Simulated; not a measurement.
**C₂H₉BOSi: single-point calculation**

C₂H₉BOSi, computed with RKS B97/6-31G*.

Some settings of this run were made unusual or wrong on purpose. The geometry was changed on purpose from one at this level: PBE0-D4/def2-TZVP.

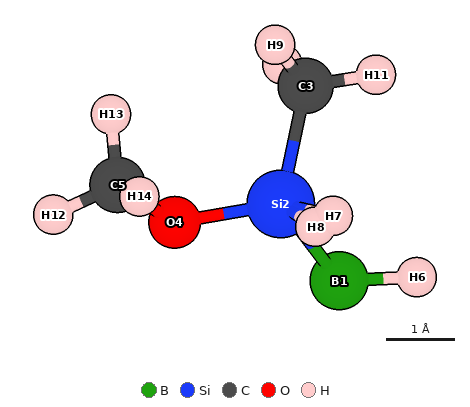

*The structure as given in the input (ball-and-stick view, seen at a tilt; atoms are numbered from 1 in the order of the input).*

The input:
```yaml
crystal:
  periodic: [false, false, false]
  atoms:
    - {symbol: B, position_ang: [-0.417264, 1.411845, 1.841648]}
    - {symbol: Si, position_ang: [0.096712, 0.536676, 0.207358]}
    - {symbol: C, position_ang: [1.433160, -0.640735, 0.475675]}
    - {symbol: O, position_ang: [-1.170520, -0.166741, -0.439273]}
    - {symbol: C, position_ang: [-1.139579, -0.742713, -1.658927]}
    - {symbol: H, position_ang: [0.374354, 1.986037, 2.447361]}
    - {symbol: H, position_ang: [0.883132, 1.584144, -0.663331]}
    - {symbol: H, position_ang: [0.583132, 1.534144, -0.713331]}
    - {symbol: H, position_ang: [1.725366, -1.090624, -0.426009]}
    - {symbol: H, position_ang: [1.148697, -1.399334, 1.141713]}
    - {symbol: H, position_ang: [2.271085, -0.151257, 0.875481]}
    - {symbol: H, position_ang: [-2.118147, -1.005004, -1.927970]}
    - {symbol: H, position_ang: [-0.551972, -1.616218, -1.661613]}
    - {symbol: H, position_ang: [-0.759922, -0.085544, -2.389728]}
basis:
  gaussian: {orbitals: "6-31G*", nuclear_model: gaussian}
hamiltonian: {xc: {name: B97}}
accuracy: high
scf: {lower_state_search: light}
```

Launched with:
```bash
dft run in.yaml --threads 4 --pin off --events-out ev --progress --plain --max-ram 10444MiB
```

Log:
```
Functional definition: B97
  name "B97"
  cite "Becke, J. Chem. Phys. 107, 8554 (1997) doi:10.1063/1.475007"
  parameter cx = 0.1943
  parameter cx0 = 0.8094
  parameter cx1 = 0.5073
  parameter cx2 = 0.7481
  parameter css0 = 0.1737
  parameter css1 = 2.3487
  parameter css2 = -2.4868
  parameter cos0 = 0.9454
  parameter cos1 = 0.7471
  parameter cos2 = -4.5961
  exchange = spin_sum(e_x_unif_s*poly(b97_u_x, cx0, cx1, cx2)) + cx*exact_x
  correlation = spin_sum(e_c_pw_same_spin*poly(b97_u_same, css0, css1, css2))
      + integral(e_c_pw_opposite_spin*poly(b97_u_opposite, cos0, cos1, cos2))
2308 factors; integrals over basis functions are off by at most 3.9e-9 eV
mean field evaluation 1: about -12789.5163 eV, gradient 6.1e1 eV
mean field evaluation 2: about -12783.6955 eV, gradient 8.1e1 eV
mean field evaluation 4: about -12797.9692 eV, gradient 3.8e0 eV
mean field evaluation 8: about -12798.3156 eV, gradient 3.1e-1 eV
mean field evaluation 16: about -12798.3167 eV, gradient 4.9e-3 eV
mean field evaluation 32: about -12798.1318 eV, gradient 3.4e0 eV
mean field -12798.31668719 eV, -470.3294632437 hartree, gradient 8.0e-8 eV, S^2 0.000000; 2 other end points of the search recorded, 0 dependent functions left out
reference -12798.31668934 eV, -470.3294633225 hartree; 24, 24 occupied and 73, 73 virtual orbitals, 2308 factors
Total energy: -12798.31668934 eV, -470.3294633225 hartree
```

Outcome:

- outcome: converged
- total energy: −12798.3167 eV
- SCF solution under orbital rotations: stable
- hardware: 4 threads of Arm Neoverse V2, 23 GiB of memory available, shared host
- wall time: 13 s (CPU time 49 s)
- peak memory: 0.64 GiB

The input was spoiled on purpose: two atoms are placed far too close. The run converged all the same; its numbers are those of the faulty input and shouldn't be used.
